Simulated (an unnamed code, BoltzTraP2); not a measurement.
# SrAlSiH: band edges, effective masses and transport, part 2 of 3

Wanted: the gap, valleys, effective masses and constant-relaxation-time transport of SrAlSiH.

unnamed code; DFT LDA, scalar-relativistic, plane waves, PAW.

So far, gap on the ground-state mesh (eV): step 2 (a first look on a coarse mesh) 0.535; step 3 (relaxation) 0.427; step 4 (tighter thresholds) 0.426. The relaxed cell has a = 4.173, c = 4.721 Å (conventional setting).

### 5. Bands over the whole zone

A mesh of 18×18×12 points at fixed density shows where the extrema lie and feeds the interpolation.

input.yaml reads:

```yaml
crystal:
  lattice:
    - [4.1728998136, -2.848e-07, 0.0]
    - [-2.0864496602, 3.6138373884, 0.0]
    - [0.0, 0.0, 4.7210204327]
  atoms:
    - { symbol: Sr, position: [0.0, 0.0, 0.0067414022] }
    - { symbol: Al, position: [0.6666666667, 0.3333333333, 0.4664169619] }
    - { symbol: Si, position: [0.3333333333, 0.6666666667, 0.5551582441] }
    - { symbol: H, position: [0.6666666667, 0.3333333333, 0.0946833918] }
kpoints:
  mp_grid: { grid: [12, 12, 8] }
  band_path:
    path:
      - [[0.0, 0.0, 0.0], [0.5, 0.0, 0.0], [0.33333333, 0.33333333, 0.0], [0.0, 0.0, 0.0], [0.0, 0.0, 0.5], [0.5, 0.0, 0.5], [0.33333333, 0.33333333, 0.5], [0.0, 0.0, 0.5]]
      - [[0.5, 0.0, 0.5], [0.5, 0.0, 0.0]]
      - [[0.33333333, 0.33333333, 0.5], [0.33333333, 0.33333333, 0.0]]
    npoints: 8
hamiltonian:
  xc: lda
scf:
  occupations: { method: gaussian, width: 0.01 }
  n_extra_bands: 10
output:
  eigenvalues: true
  boltztrap: { nscf_kmesh: [18, 18, 12] }
checkpoint:
  read: start.run
  write: ck
  compress: false
  write_wavefunctions: false
  write_every: 100000
```

Launch:

```
dft run input.yaml --threads 2 --pin off --max-ram 5120MiB --backend cpu --events-out ev --progress --plain --runs-dir out
```

Numbers of over 12 decimals in the logs are rounded to 6 here.

Log:

```text
[...]
Crystal: 4 atoms, lattice volume = 71.194 Å³
Basis set: ecut = 420 eV, 1389 PW (Γ)
Bands: 19, of which v1, the nominal top of the filled ones, is band 9 counted from 1 (8 counted from 0)
Symmetry: 6 space group operations
[...]
k-points: 131 of 1152 (time reversal used)
[...]
Stability of the state it starts from, as read at its close in the unpolarized treatment: not read negative (Ritz values of 1 − χ₀K, real part plus size of imaginary part, from 1.0 to 3.0, by its mixing steps under the symmetry group of the SCF that read it)
[...]
SCF iter   3: F=-4583.463564 eV  HF=-4583.463564 eV  |F-HF|=3.25e-10  |Δ(HF+E_count)|=  4.98e-10  Δρ=1.28e-6  dr2=5.80e-10  ethr=1.00e-11  ⟨swp⟩=1.0  Hψ=5502  notcnv=0
SCF 1 converged in 3 iterations: F = -4583.463564 eV  dr2 = 5.80e-10
[...]
NSCF: frozen V_eff on 75 k-points
[...]
SCF converged after 3 iterations
Free energy (F): -4583.463564 eV
[...]
Internal energy: -4583.463564 eV  (E = F + TS)
E sigma→0 (E₀):  -4583.463564 eV
Fermi energy:    7.662857 eV
[...]
--- Band table (eV; the first three rows and the last of 131) ---
  k-point 0: bands = [... 5 lower, 3.0386, 5.9797, 6.4577, 6.4577, 8.7610, 10.2026, 10.2026, 11.7566, ... 6 higher]
  k-point 1: bands = [... 5 lower, 2.7467, 6.2208, 6.5139, 6.5139, 8.8899, 9.8401, 9.8401, 11.5474, ... 6 higher]
  k-point 2: bands = [... 5 lower, 2.1204, 6.6641, 6.6641, 6.7277, 9.2289, 9.3229, 9.3229, 10.7820, ... 6 higher]
  k-point 130: bands = [... 5 lower, 1.2113, 3.3492, 4.3136, 6.0559, 9.5048, 11.7002, 12.2855, 12.6683, ... 6 higher]
```

Run time: 12 s. Hardware: 2 threads of Intel Xeon 6975P-C (Granite Rapids), shared host; peak memory 0.56 GiB.

Electronic bands along the path, in eV, zero at the Fermi level of the run; v1 is the highest filled band, c1 the lowest empty one:

| point | v4 | v3 | v2 | v1 | c1 | c2 | c3 | c4 |
| --- | --- | --- | --- | --- | --- | --- | --- | --- |
| Γ | -4.62 | -1.68 | -1.21 | -1.21 | 1.10 | 2.54 | 2.54 | 4.09 |
| M | -6.83 | -3.44 | -1.96 | -1.14 | 0.25 | 1.97 | 2.67 | 2.74 |
| K | -6.72 | -4.21 | -2.83 | -1.07 | 0.52 | 2.49 | 3.31 | 4.84 |
| Γ | -4.62 | -1.68 | -1.21 | -1.21 | 1.10 | 2.54 | 2.54 | 4.09 |
| A | -6.41 | -0.73 | -0.73 | -0.21 | 1.21 | 1.21 | 1.85 | 2.23 |
| L | -5.98 | -4.50 | -2.36 | -1.95 | 0.98 | 3.09 | 4.53 | 4.68 |
| H | -6.45 | -4.31 | -3.35 | -1.61 | 1.84 | 4.04 | 4.62 | 5.00 |
| A | -6.41 | -0.73 | -0.73 | -0.21 | 1.21 | 1.21 | 1.85 | 2.23 |
| jump to L | -5.98 | -4.50 | -2.36 | -1.95 | 0.98 | 3.09 | 4.53 | 4.68 |
| M | -6.83 | -3.44 | -1.96 | -1.14 | 0.25 | 1.97 | 2.67 | 2.74 |
| jump to H | -6.45 | -4.31 | -3.35 | -1.61 | 1.84 | 4.04 | 4.62 | 5.00 |
| K | -6.72 | -4.21 | -2.83 | -1.07 | 0.52 | 2.49 | 3.31 | 4.84 |

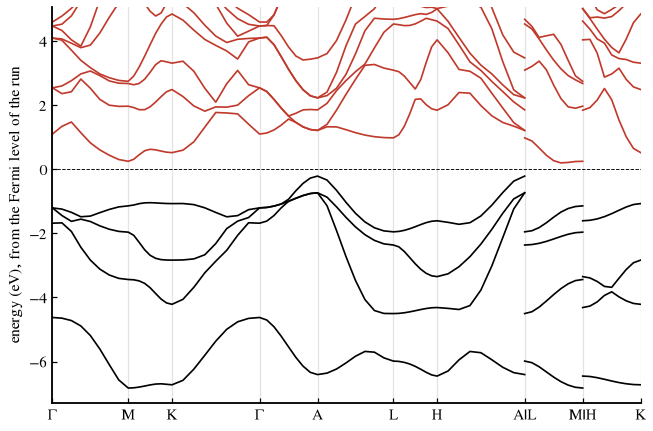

Electronic bands along the path; lines of filled and empty bands in two colours.

On this path the gap is indirect, 0.41 eV, with the valence top at A and the conduction bottom between L and M. The least direct gap is 1.39 eV.

### 6. Search between mesh points

An extremum need not lie on a mesh point. Small steps around each candidate give slope and curvature, and a Newton step moves towards the true extremum.

input.yaml, the sections that differ from step 5:

```yaml
kpoints:
  mp_grid: { grid: [12, 12, 8] }
output:
  eigenvalues: true
  eigenstates:
    kpoints:
      - [0.0, 0.444444444, 0.166666667]
      - [0.032075015, 0.428406939, 0.166666667]
      - [-2.0e-09, 0.472222223, 0.166666667]
      - [0.0, 0.444444444, 0.202954813]
      - [0.022680459, 0.452746071, 0.166666667]
      - [0.022680462, 0.41346236, 0.166666667]
      - [0.022680461, 0.433104215, 0.192326261]
      - [0.022680461, 0.433104215, 0.141007072]
      - [-2.0e-09, 0.4640863, 0.192326261]
      - [-2.0e-09, 0.4640863, 0.141007072]
      - [-0.032075015, 0.46048195, 0.166666667]
      - [2.0e-09, 0.416666666, 0.166666667]
      - [0.0, 0.444444444, 0.13037852]
      - [-0.022680459, 0.436142818, 0.166666667]
      - [-0.022680462, 0.475426529, 0.166666667]
      - [-0.022680461, 0.455784673, 0.141007072]
      - [-0.022680461, 0.455784673, 0.192326261]
      - [2.0e-09, 0.424802589, 0.141007072]
      - [2.0e-09, 0.424802589, 0.192326261]
# crystal, hamiltonian, scf, checkpoint: as in step 5
```

Log:

```text
[...]
Crystal: 4 atoms, lattice volume = 71.194 Å³
Basis set: ecut = 420 eV, 1389 PW (Γ)
Bands: 19, of which v1, the nominal top of the filled ones, is band 9 counted from 1 (8 counted from 0)
Symmetry: 6 space group operations
[...]
k-points: 131 of 1152 (time reversal used)
[...]
SCF iter   3: F=-4583.463564 eV  HF=-4583.463564 eV  |F-HF|=3.25e-10  |Δ(HF+E_count)|=  4.98e-10  Δρ=1.28e-6  dr2=5.80e-10  ethr=1.00e-11  ⟨swp⟩=1.0  Hψ=5502  notcnv=0
SCF 1 converged in 3 iterations: F = -4583.463564 eV  dr2 = 5.80e-10
[...]
SCF converged after 3 iterations
Free energy (F): -4583.463564 eV
[...]
Internal energy: -4583.463564 eV  (E = F + TS)
E sigma→0 (E₀):  -4583.463564 eV
Fermi energy:    7.662857 eV
[...]
--- Band table (eV; the first three rows and the last of 131) ---
  k-point 0: bands = [... 5 lower, 3.0386, 5.9797, 6.4577, 6.4577, 8.7610, 10.2026, 10.2026, 11.7566, ... 6 higher]
  k-point 1: bands = [... 5 lower, 2.7467, 6.2208, 6.5139, 6.5139, 8.8899, 9.8401, 9.8401, 11.5474, ... 6 higher]
  k-point 2: bands = [... 5 lower, 2.1204, 6.6641, 6.6641, 6.7277, 9.2289, 9.3229, 9.3229, 10.7820, ... 6 higher]
  k-point 130: bands = [... 5 lower, 1.2113, 3.3492, 4.3136, 6.0559, 9.5048, 11.7002, 12.2855, 12.6683, ... 6 higher]
```

It took 4.7 s on 2 threads; peak memory 0.53 GiB; 9.1 s of CPU time.

### 7. Locating the extrema

input.yaml, the sections that differ from step 6:

```yaml
output:
  eigenvalues: true
  eigenstates:
    kpoints:
      - [0.0, 0.453565042, 0.189472993]
      - [0.010691672, 0.448219207, 0.189472993]
      - [-1.0e-09, 0.462824301, 0.189472993]
      - [0.0, 0.453565042, 0.201569042]
      - [0.007560153, 0.456332251, 0.189472993]
      - [0.007560154, 0.44323768, 0.189472993]
      - [0.007560154, 0.449784965, 0.198026191]
      - [0.007560154, 0.449784965, 0.180919794]
      - [-1.0e-09, 0.460112327, 0.198026191]
      - [-1.0e-09, 0.460112327, 0.180919794]
      - [-0.010691672, 0.458910877, 0.189472993]
      - [1.0e-09, 0.444305782, 0.189472993]
      - [0.0, 0.453565042, 0.177376944]
      - [-0.007560153, 0.450797833, 0.189472993]
      - [-0.007560154, 0.463892403, 0.189472993]
      - [-0.007560154, 0.457345118, 0.180919794]
      - [-0.007560154, 0.457345118, 0.198026191]
      - [1.0e-09, 0.447017756, 0.180919794]
      - [1.0e-09, 0.447017756, 0.198026191]
# crystal, kpoints, hamiltonian, scf, checkpoint: as in step 6
```

Log:

```text
[...]
Crystal: 4 atoms, lattice volume = 71.194 Å³
Basis set: ecut = 420 eV, 1389 PW (Γ)
Bands: 19, of which v1, the nominal top of the filled ones, is band 9 counted from 1 (8 counted from 0)
Symmetry: 6 space group operations
[...]
k-points: 131 of 1152 (time reversal used)
[...]
--- Band table (eV; the first three rows and the last of 131) ---
  k-point 0: bands = [... 5 lower, 3.0386, 5.9797, 6.4577, 6.4577, 8.7610, 10.2026, 10.2026, 11.7566, ... 6 higher]
  k-point 1: bands = [... 5 lower, 2.7467, 6.2208, 6.5139, 6.5139, 8.8899, 9.8401, 9.8401, 11.5474, ... 6 higher]
  k-point 2: bands = [... 5 lower, 2.1204, 6.6641, 6.6641, 6.7277, 9.2289, 9.3229, 9.3229, 10.7820, ... 6 higher]
  k-point 130: bands = [... 5 lower, 1.2113, 3.3492, 4.3136, 6.0559, 9.5048, 11.7002, 12.2855, 12.6683, ... 6 higher]
[key lines of the parts left out:]
SCF converged after 3 iterations
Free energy (F): -4583.463564 eV
Fermi energy:    7.662857 eV
```

It took 4.4 s on 2 threads; peak memory 0.53 GiB; 8.5 s of CPU time.

### 8. Curvature at the band edges

Central differences along 13 directions give the curvature at each extremum. Two step lengths are used, which the caption names.

input.yaml, the sections that differ from step 7:

```yaml
output:
  eigenvalues: true
  eigenstates:
    kpoints:
      - [0.0, 0.454173521, 0.188960025]
      - [0.005313101, 0.451516971, 0.188960025]
      - [0.0, 0.458774802, 0.188960025]
      - [0.0, 0.454173521, 0.194971015]
      - [0.00375693, 0.455548653, 0.188960025]
      - [0.00375693, 0.44904146, 0.188960025]
      - [0.00375693, 0.452295057, 0.193210436]
      - [0.00375693, 0.452295057, 0.184709613]
      [... 204 more points cut here ...]
# crystal, kpoints, hamiltonian, scf, checkpoint: as in step 7
```

Log:

```text
[...]
Crystal: 4 atoms, lattice volume = 71.194 Å³
Basis set: ecut = 420 eV, 1389 PW (Γ)
Bands: 19, of which v1, the nominal top of the filled ones, is band 9 counted from 1 (8 counted from 0)
Symmetry: 6 space group operations
[...]
k-points: 131 of 1152 (time reversal used)
[...]
SCF iter   3: F=-4583.463564 eV  HF=-4583.463564 eV  |F-HF|=3.25e-10  |Δ(HF+E_count)|=  4.98e-10  Δρ=1.28e-6  dr2=5.80e-10  ethr=1.00e-11  ⟨swp⟩=1.0  Hψ=5502  notcnv=0
SCF 1 converged in 3 iterations: F = -4583.463564 eV  dr2 = 5.80e-10
[...]
SCF converged after 3 iterations
Free energy (F): -4583.463564 eV
[...]
Internal energy: -4583.463564 eV  (E = F + TS)
E sigma→0 (E₀):  -4583.463564 eV
Fermi energy:    7.662857 eV
[...]
--- Band table (eV; the first three rows and the last of 131) ---
  k-point 0: bands = [... 5 lower, 3.0386, 5.9797, 6.4577, 6.4577, 8.7610, 10.2026, 10.2026, 11.7566, ... 6 higher]
  k-point 1: bands = [... 5 lower, 2.7467, 6.2208, 6.5139, 6.5139, 8.8899, 9.8401, 9.8401, 11.5474, ... 6 higher]
  k-point 2: bands = [... 5 lower, 2.1204, 6.6641, 6.6641, 6.7277, 9.2289, 9.3229, 9.3229, 10.7820, ... 6 higher]
  k-point 130: bands = [... 5 lower, 1.2113, 3.3492, 4.3136, 6.0559, 9.5048, 11.7002, 12.2855, 12.6683, ... 6 higher]
```

The job ended after 8.6 s (2 threads; peak memory 0.52 GiB).

Numbers from this step:

```
gap                             : 0.3615 eV
least direct gap at the extrema : 1.381 eV
```

Principal masses from central differences at 0.008 and 0.03 1/Å; none where several bands meet, where no mass tensor could be fitted or where the gap at the point is too small for a parabola. Band extrema:

| band | point | k1 | k2 | k3 | valleys in the zone | degeneracy | E - E_VBM (eV) | direct gap there (eV) | m1 (m_e) | m2 (m_e) | m3 (m_e) | DOS mass of one valley (m_e) | conductivity mass (m_e) | non-parabolicity (1/eV) |
| --- | --- | --- | --- | --- | --- | --- | --- | --- | --- | --- | --- | --- | --- | --- |
| conduction | (0,0.45,0.19) | 0 | 0.4542 | 0.189 | 6 | 1 | 0.3615 | 1.381 | 0.122 | 0.376 | 0.606 | 0.303 | 0.24 | - |
| conduction | K | 0.3333 | 0.3333 | 0 | 2 | 1 | 0.7316 | 1.59 | 0.194 | 0.945 | 0.945 | 0.557 | 0.412 | - |
| conduction | Γ | 0 | 0 | 0 | 1 | 1 | 1.311 | 2.303 | 0.153 | 0.153 | 0.8 | 0.266 | 0.21 | - |
| valence | A | 0 | 0 | -0.5 | 1 | 1 | 0 | 1.425 | 0.388 | 0.388 | 0.413 | 0.396 | 0.396 | - |

Cartesian directions of the cell. Directional masses, by row:

| band | point | branch from the edge | offset from the edge (eV) | m along 100 (m_e) | m along 010 (m_e) | m along 001 (m_e) | m along 110 (m_e) | m along 101 (m_e) | m along 011 (m_e) | m along 111 (m_e) |
| --- | --- | --- | --- | --- | --- | --- | --- | --- | --- | --- |
| conduction | (0,0.45,0.19) | 1 | 0 | 0.122 | 0.461 | 0.466 | 0.193 | 0.193 | 0.376 | 0.222 |
| conduction | K | 1 | 0 | 0.945 | 0.945 | 0.194 | 0.945 | 0.321 | 0.321 | 0.412 |
| conduction | Γ | 1 | 0 | 0.153 | 0.153 | 0.801 | 0.153 | 0.257 | 0.257 | 0.21 |
| valence | A | 1 | 0 | 0.388 | 0.388 | 0.412 | 0.388 | 0.4 | 0.4 | 0.396 |

The refined gap is 0.361 eV, 64 meV under the value on the ground-state mesh, which misses an extremum.

[end of part 2 of 3]

[Launcher and loader lines and one remark on files are left out of these logs.]

[Logs are printed without paths, hosts, clocks, repeated set-up lines and the standing remarks that a program may print on its own settings, such as how far it seeks lower states.]

[Hosts, paths, dates, database ids (printed as entryN), source tags and the programs' standing remarks are cut or masked in the printed files.]
